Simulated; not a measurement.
# H5OPSSi: a spread of methods and bases

Aim: run H5OPSSi under a spread of inputs, and see what each costs and gives.

The runs use an electronic-structure code, Gaussian basis; the settings change from run to run.

## Step 1: The geometry

The geometry comes from an earlier relaxation with PBE0-D4 in a triple-zeta def2 set; it is a stationary point, not always the lowest conformer.

SMILES `O[SiH](P)S`, 9 atoms, charge 0, spin multiplicity 1.

Atoms are counted from 1 here; the program's logs count them from 0.

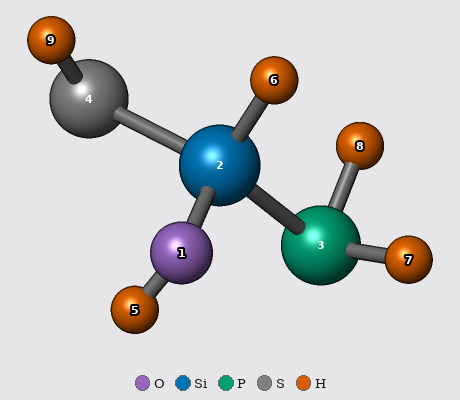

The structure; oxygen purple, silicon blue, phosphorus teal, sulfur grey, hydrogen orange; atoms are numbered from 1 in the order of the file.

## Step 2: HF/6-31++G**

This run has high accuracy, the search for lower states set to full.

Contents of in.yaml:

```yaml
crystal:
  periodic: [false, false, false]
  atoms:
    - {symbol: O, position_ang: [-1.618320, 0.583501, 0.529839]}
    - {symbol: Si, position_ang: [-0.037650, 0.212388, 0.272961]}
    - {symbol: P, position_ang: [0.151265, -1.703794, -0.889306]}
    - {symbol: S, position_ang: [0.981988, 1.637303, -0.950498]}
    - {symbol: H, position_ang: [-2.153068, 0.777617, -0.242749]}
    - {symbol: H, position_ang: [0.548543, 0.190434, 1.631561]}
    - {symbol: H, position_ang: [-0.291620, -2.488690, 0.208892]}
    - {symbol: H, position_ang: [1.526143, -1.853909, -0.566992]}
    - {symbol: H, position_ang: [0.981319, 2.598850, -0.010911]}
basis:
  gaussian: {orbitals: "6-31++G**"}
hamiltonian: {xc: {name: HF}}
accuracy: high
scf: {lower_state_search: full}
output: {forces: true}
```

Launch:

```
dft run in.yaml --threads 2 --pin off --events-out ev --progress --plain --max-ram 4352MiB
```

The program printed:

```text
Functional definition: HF
  name "HF"
  cite "Fock, Z. Phys. 61, 126 (1930) doi:10.1007/BF01340294"
  parent pbe
  exchange = exact_x
  correlation = 0
2424 factors; integrals over basis functions are off by at most 4.1e-9 eV
mean field evaluation 1: about -30065.5482 eV, gradient 3.7e1 eV
mean field evaluation 2: about -30065.6131 eV, gradient 3.7e1 eV
mean field evaluation 4: about -30068.8517 eV, gradient 3.5e0 eV
mean field evaluation 8: about -30068.9139 eV, gradient 2.0e-1 eV
mean field evaluation 16: about -30068.9142 eV, gradient 1.6e-8 eV
mean field -30068.91420612 eV, -1105.0122156327 hartree, gradient 1.6e-8 eV, S^2 0.000000; 0 other end points of the search recorded, 0 dependent functions left out
the calculation of the forces begins
reference -30068.91420612 eV, -1105.0122156327 hartree; 29, 29 occupied and 89, 89 virtual orbitals, 2424 factors
Total energy: -30068.91420612 eV, -1105.0122156327 hartree
Atom 0 at    -1.618320     0.583501     0.529839 Å, force    -0.484465     0.249399    -0.948498 eV/Å
Atom 1 at    -0.037650     0.212388     0.272961 Å, force     0.047632    -0.115392     0.352622 eV/Å
Atom 2 at     0.151265    -1.703794    -0.889306 Å, force     0.307527    -0.322996     0.696454 eV/Å
Atom 3 at     0.981988     1.637303    -0.950498 Å, force    -0.007289     0.529864     0.416846 eV/Å
Atom 4 at    -2.153068     0.777617    -0.242749 Å, force     0.350312    -0.151334     0.798490 eV/Å
Atom 5 at     0.548543     0.190434     1.631561 Å, force    -0.036285    -0.028494    -0.305860 eV/Å
Atom 6 at    -0.291620    -2.488690     0.208892 Å, force     0.000716     0.039194    -0.366943 eV/Å
Atom 7 at     1.526143    -1.853909    -0.566992 Å, force    -0.261825    -0.030025    -0.242479 eV/Å
Atom 8 at     0.981319     2.598850    -0.010911 Å, force     0.083677    -0.170217    -0.400632 eV/Å
Dipole moment:    -0.049011     0.025726     0.123065 e Å
```

Run time: 6 s. Hardware: 2 threads of Arm Neoverse V1, shared host.

Largest force 1.094 eV/Å, dipole 0.65 D.

## Step 3: rPW86-PBE/pcseg-2

This run has charge -1, multiplicity 2, restricted open-shell orbitals.

in.yaml: that of step 2 with these lines changed.

```diff
@@ -13,6 +13,6 @@
 basis:
-  gaussian: {orbitals: "6-31++G**"}
-hamiltonian: {xc: {name: HF}}
-accuracy: high
-scf: {lower_state_search: full}
+  gaussian: {orbitals: pcseg-2}
+total_charge: -1
+magnetization: {spin_polarized: false, initial_magnetization: 1}
+hamiltonian: {xc: {name: rPW86-PBE}}
 output: {forces: true}
```

Launched as before.

The program printed, cut to the lines that bear on the results:

```text
Functional definition: rPW86-PBE
  name "rPW86-PBE"
  cite "Murray, Lee & Langreth, J. Chem. Theory Comput. 5, 2754 (2009) doi:10.1021/ct900365q"
  cite "Perdew, Burke & Ernzerhof, Phys. Rev. Lett. 77, 3865 (1996) doi:10.1103/PhysRevLett.77.3865"
  parent pbe
[...]
1186 factors; their error is unknown
[...]
mean field -30165.03851317 eV, -1108.5447187617 hartree, gradient 1.6e-5 eV, S^2 0.750000; 8 other end points of the search recorded, 0 dependent functions left out
[...]
reference -30165.03863784 eV, -1108.5447233432 hartree; 30, 29 occupied and 172, 173 virtual orbitals, 1186 factors
Total energy: -30165.03863784 eV, -1108.5447233432 hartree
Atom 0 at    -1.618320     0.583501     0.529839 Å, force    -0.297480     0.023765     1.227498 eV/Å
Atom 1 at    -0.037650     0.212388     0.272961 Å, force     0.359613    -0.103938    -0.379633 eV/Å
Atom 2 at     0.151265    -1.703794    -0.889306 Å, force    -0.234784     0.261008    -0.853456 eV/Å
Atom 3 at     0.981988     1.637303    -0.950498 Å, force     0.207912    -0.864735    -1.493374 eV/Å
Atom 4 at    -2.153068     0.777617    -0.242749 Å, force    -0.450240     0.111149    -0.882095 eV/Å
Atom 5 at     0.548543     0.190434     1.631561 Å, force     0.026101     0.029844     0.320036 eV/Å
Atom 6 at    -0.291620    -2.488690     0.208892 Å, force    -0.410745    -0.503478     0.743026 eV/Å
Atom 7 at     1.526143    -1.853909    -0.566992 Å, force     0.742202    -0.023732     0.023222 eV/Å
Atom 8 at     0.981319     2.598850    -0.010911 Å, force     0.057422     1.070116     1.294775 eV/Å
Dipole moment:     0.080181    -0.124809    -0.052129 e Å
```

It took 33 s on 2 threads of Arm Neoverse V1, shared host; peak memory 0.64 GiB.

Largest force 1.738 eV/Å.

## Step 4: wB97M-V/def2-mTZVPP

Set apart from the defaults: unrestricted orbitals, a point charge of 2.00 e beside it, high accuracy.

in.yaml: that of step 3 with these lines changed.

```diff
@@ -13,6 +13,6 @@
 basis:
-  gaussian: {orbitals: pcseg-2}
-total_charge: -1
-magnetization: {spin_polarized: false, initial_magnetization: 1}
-hamiltonian: {xc: {name: rPW86-PBE}}
+  gaussian: {orbitals: def2-mTZVPP, point_charges: [{charge: 2.00, position_ang: [6.204, 0.926, -0.527]}]}
+magnetization: {spin_polarized: true, initial_magnetization: 0}
+hamiltonian: {xc: {name: wB97M-V}}
+accuracy: high
 output: {forces: true}
```

The command is unchanged.

The program printed, cut to the lines that bear on the results:

```text
Functional definition: wB97M-V
  name "wB97M-V"
  cite "Mardirossian & Head-Gordon, J. Chem. Phys. 144, 214110 (2016) doi:10.1063/1.4952647"
  cite "Becke, J. Chem. Phys. 107, 8554 (1997) doi:10.1063/1.475007"
  cite "Vydrov & Van Voorhis, J. Chem. Phys. 133, 244103 (2010) doi:10.1063/1.3521275"
  # Of w^i u^j: cxij and so on, Table III.
[...]
  gx(w, u) = 1 - cx + cx01*u + cx10*w
  gss(w, u) = css00 + css04*u^4 + css10*w + css20*w^2 + css43*w^4*u^3
  gos(w, u) = cos00 + cos10*w + (cos20 + cos21*u)*w^2 + (cos60 + cos61*u)*w^6
[...]
      + integral(e_c_pw_mod_opposite_spin*gos(b97_w_opposite, b97_u_opposite)) + vv10(b, c)
2596 factors; integrals over basis functions are off by at most 4.0e-9 eV
480 factors; integrals over basis functions are off by at most 1.7e-9 eV
[...]
Total energy: -30131.69218506 eV, -1107.3192638064 hartree
Atom 0 at    -1.618320     0.583501     0.529839 Å, force     0.443603     0.055157    -0.042116 eV/Å
Atom 1 at    -0.037650     0.212388     0.272961 Å, force    -0.516886    -0.622806     0.632241 eV/Å
Atom 2 at     0.151265    -1.703794    -0.889306 Å, force    -0.056197    -0.047608    -0.035078 eV/Å
Atom 3 at     0.981988     1.637303    -0.950498 Å, force     0.571997     0.301725    -0.225514 eV/Å
Atom 4 at    -2.153068     0.777617    -0.242749 Å, force    -0.296908     0.041822    -0.111922 eV/Å
Atom 5 at     0.548543     0.190434     1.631561 Å, force     0.049026     0.079090    -0.180455 eV/Å
Atom 6 at    -0.291620    -2.488690     0.208892 Å, force     0.047145     0.063101    -0.066438 eV/Å
Atom 7 at     1.526143    -1.853909    -0.566992 Å, force     0.039492    -0.005428     0.054357 eV/Å
Atom 8 at     0.981319     2.598850    -0.010911 Å, force    -0.073221     0.115043     0.010751 eV/Å
Dipole moment:    -0.549082    -0.088064     0.114672 e Å
```

Wall time 1.7 min (2 threads of Arm Neoverse V1, shared host); peak memory 1.6 GiB.

Largest force 1.027 eV/Å, dipole 2.73 D, ⟨S²⟩ 0.000.

## Step 5: B97M-V/cc-pVTZ

Options: charge +1, multiplicity 2, density fitting with def2-universal-jkfit.

in.yaml: that of step 4 with these lines changed.

```diff
@@ -13,6 +13,6 @@
 basis:
-  gaussian: {orbitals: def2-mTZVPP, point_charges: [{charge: 2.00, position_ang: [6.204, 0.926, -0.527]}]}
-magnetization: {spin_polarized: true, initial_magnetization: 0}
-hamiltonian: {xc: {name: wB97M-V}}
-accuracy: high
+  gaussian: {orbitals: cc-pVTZ, fitting: {mean_field: def2-universal-jkfit}}
+total_charge: 1
+magnetization: {spin_polarized: true, initial_magnetization: 1}
+hamiltonian: {xc: {name: B97M-V}}
 output: {forces: true}
```

Same command.

The program printed, cut to the lines that bear on the results:

```text
Functional definition: B97M-V
  name "B97M-V"
  cite "Mardirossian & Head-Gordon, J. Chem. Phys. 142, 074111 (2015) doi:10.1063/1.4907719"
  cite "Becke, J. Chem. Phys. 107, 8554 (1997) doi:10.1063/1.475007"
  cite "Vydrov & Van Voorhis, J. Chem. Phys. 133, 244103 (2010) doi:10.1063/1.3521275"
  # Of w^i u^j: cxij and so on, Table III.
[...]
  gx(w, u) = cx00 + cx01*u + cx02*u^2 + (cx10 + cx11*u)*w
  gss(w, u) = css00 + css02*u^2 + css10*w + (css32*w^3 + css42*w^4)*u^2
  gos(w, u) = cos00 + cos01*u + cos03*u^3 + cos10*w + cos32*w^3*u^2
[...]
      + integral(e_c_pw_mod_opposite_spin*gos(b97_w_opposite, b97_u_opposite)) + vv10(b, c)
551 factors; integrals over basis functions are off by at most 1.1e0 eV
[...]
mean field -30117.45789772 eV, -1106.7961633950 hartree, gradient 1.5e-5 eV, S^2 0.753869; 5 other end points of the search recorded, 0 dependent functions left out
[...]
Total energy: -30117.45795573 eV, -1106.7961655267 hartree
Atom 0 at    -1.618320     0.583501     0.529839 Å, force     0.675975    -0.173425    -0.216796 eV/Å
Atom 1 at    -0.037650     0.212388     0.272961 Å, force    -1.041290     0.702446     0.191197 eV/Å
Atom 2 at     0.151265    -1.703794    -0.889306 Å, force     0.208295    -0.342248     0.600033 eV/Å
Atom 3 at     0.981988     1.637303    -0.950498 Å, force     0.350134     0.267635    -0.175171 eV/Å
Atom 4 at    -2.153068     0.777617    -0.242749 Å, force    -0.206025     0.136523     0.037825 eV/Å
Atom 5 at     0.548543     0.190434     1.631561 Å, force     0.297516    -0.318410    -0.059939 eV/Å
Atom 6 at    -0.291620    -2.488690     0.208892 Å, force    -0.131151    -0.292572    -0.266431 eV/Å
Atom 7 at     1.526143    -1.853909    -0.566992 Å, force     0.040530    -0.121910    -0.135949 eV/Å
Atom 8 at     0.981319     2.598850    -0.010911 Å, force    -0.193984     0.141961     0.025232 eV/Å
Dipole moment:     0.081461    -0.152990    -0.058904 e Å
```

Wall time 56 s (2 threads of Arm Neoverse V1, shared host); peak memory 0.52 GiB.

Largest force 1.271 eV/Å, ⟨S²⟩ 0.754.

## Step 6: SPW92/def2-TZVPP

in.yaml: that of step 5 with these lines changed.

```diff
@@ -13,6 +13,3 @@
 basis:
-  gaussian: {orbitals: cc-pVTZ, fitting: {mean_field: def2-universal-jkfit}}
-total_charge: 1
-magnetization: {spin_polarized: true, initial_magnetization: 1}
-hamiltonian: {xc: {name: B97M-V}}
-output: {forces: true}
+  gaussian: {orbitals: def2-TZVPP}
+hamiltonian: {xc: {name: SPW92}}
```

Launched as before.

The program printed:

```text
Functional definition: SPW92
  name "SPW92"
  cite "Dirac, Proc. Camb. Phil. Soc. 26, 376 (1930) doi:10.1017/S0305004100016108"
  cite "Slater, Phys. Rev. 81, 385 (1951) doi:10.1103/PhysRev.81.385"
  cite "Perdew & Wang, Phys. Rev. B 45, 13244 (1992) doi:10.1103/PhysRevB.45.13244"
  exchange = slater_x
  correlation = pw_c
1305 factors; their error is unknown
mean field evaluation 1: about -30008.6728 eV, gradient 6.4e1 eV
mean field evaluation 2: about -29972.3501 eV, gradient 1.5e2 eV
mean field evaluation 4: about -30015.7131 eV, gradient 9.8e0 eV
mean field evaluation 8: about -30015.9263 eV, gradient 2.4e-1 eV
mean field evaluation 16: about -30015.8945 eV, gradient 2.7e-4 eV
mean field -30015.89454648 eV, -1103.0637790792 hartree, gradient 1.3e-5 eV, S^2 0.000000; 0 other end points of the search recorded, 0 dependent functions left out
reference -30015.89458463 eV, -1103.0637804811 hartree; 29, 29 occupied and 198, 198 virtual orbitals, 1305 factors
Total energy: -30015.89458463 eV, -1103.0637804811 hartree
```

Wall time 1.9 s (2 threads of Arm Neoverse V1, shared host).

[end of part 1 of 2]
